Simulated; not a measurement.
**SiH− (triplet): one geometry, many settings at distance Si1–H2 = 1.868 Å**

Aim: run SiH− (triplet) at one geometry under a spread of methods and options, and see what each costs and gives.

Computed with an electronic-structure code, Gaussian basis. Level: the settings change from run to run.

13 further runs of the same task are left out: 1 for a known fault of the program, 8 that didn't finish, 4 set aside as unsound or not needed. Runs told in other sessions of the task aren't counted.

## (1) What is computed

The geometry derives from a PBE0/def2-TZVPD stationary point (not a proven minimum). One bond is set to the value named and the two fragments are kept rigid.

2 atoms, charge -1, spin multiplicity 3.

Atoms are counted from 1 here; the program's logs count them from 0.

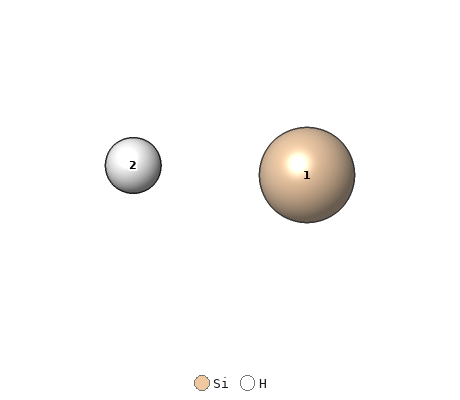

The structure; silicon light orange, hydrogen white; atoms are numbered from 1 in the order of the file.

## (2) NEVPT2(4,6)/def2-SVPD

in.yaml reads:

```yaml
crystal:
  periodic: [false, false, false]
  atoms:
    - {symbol: Si, position_ang: [0.000000, 0.000000, 0.000000]}
    - {symbol: H, position_ang: [0.000000, 0.000000, 1.868000]}
basis:
  gaussian: {orbitals: def2-SVPD}
total_charge: -1
magnetization: {spin_polarized: false, initial_magnetization: 2}
correlation: {method: sc_nevpt2, electrons: outside_noble_gas, active_space: {window: {electrons: 4, orbitals: 6}}}
output: {forces: true}
```

Launch:

```
> dft run in.yaml --threads 1 --pin off --events-out ev --progress --plain --max-ram 2393MiB
```

What it wrote:

```text
Functional definition: HF
  name "HF"
  cite "Fock, Z. Phys. 61, 126 (1930) doi:10.1007/BF01340294"
  parent pbe
  exchange = exact_x
  correlation = 0
309 factors; integrals over basis functions are off by at most 1.5e-3 eV
mean field evaluation 1: about -7872.6336 eV, gradient 6.9e0 eV
mean field evaluation 2: about -7872.6336 eV, gradient 6.9e0 eV
mean field evaluation 4: about -7873.0753 eV, gradient 6.4e-1 eV
mean field evaluation 8: about -7873.0801 eV, gradient 9.5e-5 eV
mean field -7873.08010030 eV, -289.3303571207 hartree, gradient 7.1e-7 eV, S^2 2.000000; 0 other end points of the search recorded, 0 dependent functions left out
reference -7873.08010030 eV, -289.3303571207 hartree; 9, 7 occupied and 23, 25 virtual orbitals, 309 factors
state -7873.99487982 eV, -289.3639746480 hartree
state -7873.99487982 eV, -289.3639746480 hartree; corrected -7875.51282038 eV, -289.4197579347 hartree
the calculation of the forces begins
Total energy: -7875.51282038 eV, -289.4197579347 hartree
Atom 0 at     0.000000     0.000000     0.000000 Å, force    -0.000000    -0.000000     2.007152 eV/Å
Atom 1 at     0.000000     0.000000     1.868000 Å, force     0.000000     0.000000    -2.007152 eV/Å
Dipole moment:     0.000000     0.000000    -0.272894 e Å
```

Run time: 0.78 s. Hardware: 1 thread of Arm Neoverse V1, shared host.

From the report: 56 determinants; active occupations 1.95, 1.00, 1.00, 0.02, 0.02, 0.02.

## (3) CASSCF(4,3)/aug-cc-pVDZ

in.yaml reads:

```yaml
crystal:
  periodic: [false, false, false]
  atoms:
    - {symbol: Si, position_ang: [0.000000, 0.000000, 0.000000]}
    - {symbol: H, position_ang: [0.000000, 0.000000, 1.868000]}
basis:
  gaussian: {orbitals: aug-cc-pVDZ}
total_charge: -1
magnetization: {spin_polarized: false, initial_magnetization: 2}
correlation: {active_space: {window: {electrons: 4, orbitals: 3}, states: [{multiplicity: 3, weights: [1, 0.5]}], root: 0}}
scf: {lower_state_search: off}
```

Same command.

What it wrote:

```text
Functional definition: HF
  name "HF"
  cite "Fock, Z. Phys. 61, 126 (1930) doi:10.1007/BF01340294"
  parent pbe
  exchange = exact_x
  correlation = 0
these checks for a lower state are left out or cut short: stability, starts, cluster_reference, orbital_swaps, neighbouring_geometries, increment
608 factors; integrals over basis functions are off by at most 2.2e-7 eV
mean field evaluation 1: about -7874.1960 eV, gradient 1.1e1 eV
mean field evaluation 2: about -7874.1962 eV, gradient 1.1e1 eV
mean field evaluation 4: about -7876.0029 eV, gradient 1.8e0 eV
mean field evaluation 8: about -7876.0392 eV, gradient 8.2e-4 eV
mean field -7876.03922850 eV, -289.4391030761 hartree, gradient 2.9e-6 eV, S^2 2.000000; 0 other end points of the search recorded, 0 dependent functions left out
reference -7876.03922850 eV, -289.4391030761 hartree; 9, 7 occupied and 27, 29 virtual orbitals, 608 factors
state -7876.01022915 eV, -289.4380373698 hartree
state -7872.66958963 eV, -289.3152711319 hartree
Total energy: -7876.01022915 eV, -289.4380373698 hartree
Checks for a lower state left out: stability, starts, cluster_reference, orbital_swaps, neighbouring_geometries, increment
```

Wall time 0.33 s (1 thread of Arm Neoverse V1, shared host).

From the report: 9 determinants; active occupations (of the averaged states) 1.67, 1.33, 1.00.

## (4) CCSD on ROHF/x2c-TZVPPall

in.yaml reads:

```yaml
crystal:
  periodic: [false, false, false]
  atoms:
    - {symbol: Si, position_ang: [0.000000, 0.000000, 0.000000]}
    - {symbol: H, position_ang: [0.000000, 0.000000, 1.868000]}
basis:
  gaussian: {orbitals: x2c-TZVPPall}
total_charge: -1
magnetization: {spin_polarized: false, initial_magnetization: 2}
correlation: {method: ccsd, electrons: valence}
```

Same command.

What it wrote, shortened:

```text
Functional definition: HF
  name "HF"
  cite "Fock, Z. Phys. 61, 126 (1930) doi:10.1007/BF01340294"
  parent pbe
[...]
322 factors; integrals over basis functions are off by at most 1.5e-3 eV
[...]
mean field -7892.30051509 eV, -290.0366943362 hartree, gradient 1.3e-6 eV, S^2 2.000000; 2 other end points of the search recorded, 0 dependent functions left out
determinant -7892.30051509 eV, -290.0366943362 hartree, with singles and doubles -7895.74948305 eV, -290.1634415710 hartree
determinant -7888.97944554 eV, -289.9146472814 hartree, with singles and doubles -7892.48658884 eV, -290.0435324202 hartree
determinant -7888.89880893 eV, -289.9116839406 hartree, with singles and doubles -7892.47708145 eV, -290.0431830302 hartree
5 core orbitals not correlated: weight in the atoms' cores, before any rotation towards them, 1.000 or more for the frozen orbitals, at most 0.000 for the correlated occupied ones
reference -7892.30051509 eV, -290.0366943362 hartree; 4, 2 occupied and 47, 49 virtual orbitals, 322 factors
second order -2.69344716 eV of doubles, -0.07518255 eV of singles
cycle   1  -3.37955280 eV  change   -1.9e-1 eV  update   1.5e-2
[...]
cycle   9  -3.38920556 eV  change    4.1e-6 eV  update   3.3e-6
Total energy: -7895.68972065 eV, -290.1612453431 hartree
Relativity: scalar
```

It took 1.1 s on 1 thread of Arm Neoverse V1, shared host.

From the report: correlation -3.3892 eV; T1 0.025; largest double amplitude 0.09.

## (5) MP2 on ROHF/STO-3G

in.yaml reads:

```yaml
crystal:
  periodic: [false, false, false]
  atoms:
    - {symbol: Si, position_ang: [0.000000, 0.000000, 0.000000]}
    - {symbol: H, position_ang: [0.000000, 0.000000, 1.868000]}
basis:
  gaussian: {orbitals: STO-3G}
total_charge: -1
magnetization: {spin_polarized: false, initial_magnetization: 2}
hamiltonian: {pseudopotentials: {relativity: scalar}}
correlation: {method: mp2, electrons: valence}
scf: {lower_state_search: off}
```

The command is unchanged.

What it wrote, shortened:

```text
Functional definition: HF
  name "HF"
  cite "Fock, Z. Phys. 61, 126 (1930) doi:10.1007/BF01340294"
  parent pbe
[...]
102 factors; integrals over basis functions are off by at most 8.6e-6 eV
[...]
mean field -7789.73472382 eV, -286.2674710287 hartree, gradient 6.2e-7 eV, S^2 2.000000; 0 other end points of the search recorded, 0 dependent functions left out
5 core orbitals not correlated: weight in the atoms' cores, before any rotation towards them, 1.000 or more for the frozen orbitals, at most 0.000 for the correlated occupied ones
reference -7789.73472382 eV, -286.2674710287 hartree; 4, 2 occupied and 1, 3 virtual orbitals, 102 factors
second order -0.44445103 eV of doubles, -0.02756739 eV of singles
Total energy: -7790.20674224 eV, -286.2848173855 hartree
Relativity: scalar
Checks for a lower state left out: stability, starts, cluster_reference, orbital_swaps, neighbouring_geometries, increment
```

Wall time 0.06 s (1 thread of Arm Neoverse V1, shared host).

## (6) CCSD on ROHF/aug-cc-pVDZ

in.yaml reads:

```yaml
crystal:
  periodic: [false, false, false]
  atoms:
    - {symbol: Si, position_ang: [0.000000, 0.000000, 0.000000]}
    - {symbol: H, position_ang: [0.000000, 0.000000, 1.868000]}
basis:
  gaussian: {orbitals: aug-cc-pVDZ}
total_charge: -1
magnetization: {spin_polarized: false, initial_magnetization: 2}
correlation: {method: ccsd, electrons: all}
scf: {omitted_lower_state_checks: [cluster_reference]}
```

The command is unchanged.

What it wrote, shortened:

```text
Functional definition: HF
  name "HF"
  cite "Fock, Z. Phys. 61, 126 (1930) doi:10.1007/BF01340294"
  parent pbe
[...]
363 factors; integrals over basis functions are off by at most 1.1e-3 eV
[...]
mean field -7876.03922616 eV, -289.4391029902 hartree, gradient 2.9e-6 eV, S^2 2.000000; 0 other end points of the search recorded, 0 dependent functions left out
reference -7876.03922616 eV, -289.4391029902 hartree; 9, 7 occupied and 27, 29 virtual orbitals, 363 factors
second order -2.52105707 eV of doubles, -0.06587266 eV of singles
cycle   1  -3.04565730 eV  change   -4.6e-1 eV  update   6.3e-2
[...]
cycle   9  -3.22585604 eV  change    1.7e-5 eV  update   1.8e-5
Total energy: -7879.26508220 eV, -289.5576510131 hartree
Checks for a lower state left out: cluster_reference
```

Run time: 0.54 s. Hardware: 1 thread of Arm Neoverse V1, shared host.

From the report: correlation -3.2259 eV; T1 0.015; largest double amplitude 0.09.

## (7) CCSDT on ROHF/def2-TZVP

in.yaml reads:

```yaml
crystal:
  periodic: [false, false, false]
  atoms:
    - {symbol: Si, position_ang: [0.000000, 0.000000, 0.000000]}
    - {symbol: H, position_ang: [0.000000, 0.000000, 1.868000]}
basis:
  gaussian: {orbitals: def2-TZVP}
total_charge: -1
magnetization: {spin_polarized: false, initial_magnetization: 2}
correlation: {method: ccsdt, electrons: outside_noble_gas}
scf: {lower_state_search: off}
```

The command is unchanged.

What it wrote, shortened:

```text
Functional definition: HF
  name "HF"
  cite "Fock, Z. Phys. 61, 126 (1930) doi:10.1007/BF01340294"
  parent pbe
[...]
472 factors; integrals over basis functions are off by at most 1.4e-7 eV
[...]
mean field -7875.92200487 eV, -289.4347951874 hartree, gradient 2.7e-6 eV, S^2 2.000000; 0 other end points of the search recorded, 0 dependent functions left out
5 core orbitals not correlated: weight in the atoms' cores, before any rotation towards them, 1.000 or more for the frozen orbitals, at most 0.000 for the correlated occupied ones
reference -7875.92200487 eV, -289.4347951874 hartree; 4, 2 occupied and 34, 36 virtual orbitals, 472 factors
second order -2.57192966 eV of doubles, -0.07401408 eV of singles
cycle   1  -3.09442164 eV  change   -4.5e-1 eV  update   7.1e-2
[...]
cycle  16  -3.43898121 eV  change   -4.1e-7 eV  update   1.4e-7
Total energy: -7879.36098608 eV, -289.5611754159 hartree
Checks for a lower state left out: stability, starts, cluster_reference, orbital_swaps, neighbouring_geometries, increment
```

Wall time 2.8 s (1 thread of Arm Neoverse V1, shared host).

From the report: correlation -3.4390 eV; T1 0.026; largest double amplitude 0.09.

## (8) CCSDT(Q)/B on ROHF/aug-cc-pVDZ

in.yaml reads:

```yaml
crystal:
  periodic: [false, false, false]
  atoms:
    - {symbol: Si, position_ang: [0.000000, 0.000000, 0.000000]}
    - {symbol: H, position_ang: [0.000000, 0.000000, 1.868000]}
basis:
  gaussian: {orbitals: aug-cc-pVDZ}
total_charge: -1
magnetization: {spin_polarized: false, initial_magnetization: 2}
correlation: {method: ccsdt_q_b, electrons: outside_noble_gas}
```

The command is unchanged.

What it wrote, shortened:

```text
Functional definition: HF
  name "HF"
  cite "Fock, Z. Phys. 61, 126 (1930) doi:10.1007/BF01340294"
  parent pbe
[...]
608 factors; integrals over basis functions are off by at most 2.2e-7 eV
[...]
mean field -7876.03922850 eV, -289.4391030761 hartree, gradient 2.9e-6 eV, S^2 2.000000; 2 other end points of the search recorded, 0 dependent functions left out
determinant -7876.03922850 eV, -289.4391030761 hartree, with singles and doubles -7879.10880805 eV, -289.5519080441 hartree
determinant -7873.94743032 eV, -289.3622309110 hartree, with singles and doubles -7876.94275907 eV, -289.4723072121 hartree
determinant -7873.02555603 eV, -289.3283526556 hartree, with singles and doubles -7875.87817621 eV, -289.4331845138 hartree
5 core orbitals not correlated: weight in the atoms' cores, before any rotation towards them, 1.000 or more for the frozen orbitals, at most 0.000 for the correlated occupied ones
reference -7876.03922850 eV, -289.4391030761 hartree; 4, 2 occupied and 27, 29 virtual orbitals, 608 factors
second order -2.35200645 eV of doubles, -0.06572195 eV of singles
cycle   1  -2.88799034 eV  change   -4.7e-1 eV  update   7.1e-2
[...]
cycle  17  -3.20264875 eV  change   -2.1e-7 eV  update   5.1e-7
perturbative correction -0.00489533 eV, -0.0001799002 hartree
Total energy: -7879.24677258 eV, -289.5569781469 hartree
```

Wall time 4.1 s (1 thread of Arm Neoverse V1, shared host).

From the report: correlation -3.2075 eV; T1 0.026; largest double amplitude 0.10.

## (9) NEVPT2(4,10)/6-31++G**

in.yaml reads:

```yaml
crystal:
  periodic: [false, false, false]
  atoms:
    - {symbol: Si, position_ang: [0.000000, 0.000000, 0.000000]}
    - {symbol: H, position_ang: [0.000000, 0.000000, 1.868000]}
basis:
  gaussian: {orbitals: "6-31++G**"}
total_charge: -1
magnetization: {spin_polarized: false, initial_magnetization: 2}
correlation: {method: sc_nevpt2, electrons: outside_noble_gas, active_space: {window: {electrons: 4, orbitals: 10}}}
accuracy: high
```

Launched as before.

What it wrote:

```text
Functional definition: HF
  name "HF"
  cite "Fock, Z. Phys. 61, 126 (1930) doi:10.1007/BF01340294"
  parent pbe
  exchange = exact_x
  correlation = 0
451 factors; integrals over basis functions are off by at most 3.7e-9 eV
mean field evaluation 1: about -7874.0459 eV, gradient 1.0e1 eV
mean field evaluation 2: about -7874.0823 eV, gradient 1.0e1 eV
mean field evaluation 4: about -7875.4922 eV, gradient 1.5e0 eV
mean field evaluation 8: about -7875.5398 eV, gradient 5.3e-2 eV
mean field evaluation 16: about -7875.5399 eV, gradient 2.2e-8 eV
mean field -7875.53990827 eV, -289.4207533962 hartree, gradient 2.2e-8 eV, S^2 2.000000; 0 other end points of the search recorded, 0 dependent functions left out
reference -7875.53990827 eV, -289.4207533962 hartree; 9, 7 occupied and 20, 22 virtual orbitals, 451 factors
state -7876.74302343 eV, -289.4649670629 hartree
state -7876.74302343 eV, -289.4649670629 hartree; corrected -7877.65337465 eV, -289.4984218533 hartree
Total energy: -7877.65337465 eV, -289.4984218533 hartree
```

Wall time 7.5 s (1 thread of Arm Neoverse V1, shared host).

From the report: 1,025 determinants; active occupations 1.95, 0.99, 0.99, 0.02, 0.01, 0.01, 0.01, 0.01, 0.01, 0.00.

## (10) CCSD on ROHF/aug-cc-pVDZ

in.yaml reads:

```yaml
crystal:
  periodic: [false, false, false]
  atoms:
    - {symbol: Si, position_ang: [0.000000, 0.000000, 0.000000]}
    - {symbol: H, position_ang: [0.000000, 0.000000, 1.868000]}
basis:
  gaussian: {orbitals: aug-cc-pVDZ}
total_charge: -1
magnetization: {spin_polarized: false, initial_magnetization: 2}
correlation: {method: ccsd, electrons: all}
```

Same command.

What it wrote, shortened:

```text
Functional definition: HF
  name "HF"
  cite "Fock, Z. Phys. 61, 126 (1930) doi:10.1007/BF01340294"
  parent pbe
[...]
363 factors; integrals over basis functions are off by at most 1.1e-3 eV
[...]
mean field -7876.03922616 eV, -289.4391029902 hartree, gradient 2.9e-6 eV, S^2 2.000000; 2 other end points of the search recorded, 0 dependent functions left out
determinant -7876.03922616 eV, -289.4391029902 hartree, with singles and doubles -7879.26517567 eV, -289.5576544479 hartree
determinant -7873.94742911 eV, -289.3622308664 hartree, with singles and doubles -7877.10047663 eV, -289.4781032256 hartree
determinant -7873.02555351 eV, -289.3283525633 hartree, with singles and doubles -7876.03504301 eV, -289.4389492622 hartree
reference -7876.03922616 eV, -289.4391029902 hartree; 9, 7 occupied and 27, 29 virtual orbitals, 363 factors
second order -2.52105707 eV of doubles, -0.06587266 eV of singles
cycle   1  -3.22584339 eV  change    1.1e-4 eV  update   3.9e-4
[...]
cycle   6  -3.22586097 eV  change   -7.6e-6 eV  update   3.1e-6
Total energy: -7879.26508713 eV, -289.5576511943 hartree
```

It took 1.4 s on 1 thread of Arm Neoverse V1, shared host.

From the report: correlation -3.2259 eV; T1 0.015; largest double amplitude 0.09.

## (11) All runs side by side

Where basis and cores are those of an earlier FCI/aug-cc-pVDZ run (-7879.2481 eV), and the records show the same count of frozen orbitals and kind of state, the miss against it is given; a blank cell means that this couldn't be shown.

```tsv
level	correlated	functions	energy (eV)	from FCI (meV)	time
NEVPT2(4,6)/def2-SVPD	outside noble gas	32	-7875.5128		0.78 s
CASSCF(4,3)/aug-cc-pVDZ (lowest root of an average)		36	-7876.0102		0.33 s
CCSD on ROHF/x2c-TZVPPall	valence	56	-7895.6897		1.1 s
MP2 on ROHF/STO-3G (relativity set)	valence	10	-7790.2067		0.06 s
CCSD on ROHF/aug-cc-pVDZ	all	36	-7879.2651		0.54 s
CCSDT on ROHF/def2-TZVP	outside noble gas	43	-7879.3610		2.8 s
CCSDT(Q)/B on ROHF/aug-cc-pVDZ	outside noble gas	36	-7879.2468	1.3	4.1 s
NEVPT2(4,10)/6-31++G**	outside noble gas	29	-7877.6534		7.5 s
CCSD on ROHF/aug-cc-pVDZ	all	36	-7879.2651		1.4 s
```

## (12) Results

```
quantity                                        value
    runs                                            9
quickest  MP2 on ROHF/STO-3G (relativity set), 0.06 s
 slowest                NEVPT2(4,10)/6-31++G**, 7.5 s
```

In words: Total energies in different bases, with other cores or another treatment of relativity can't be set against each other. NEVPT2(4,10)/6-31++G** took 125 times as long as MP2 on ROHF/STO-3G (relativity set); the jobs differ in more than the method.
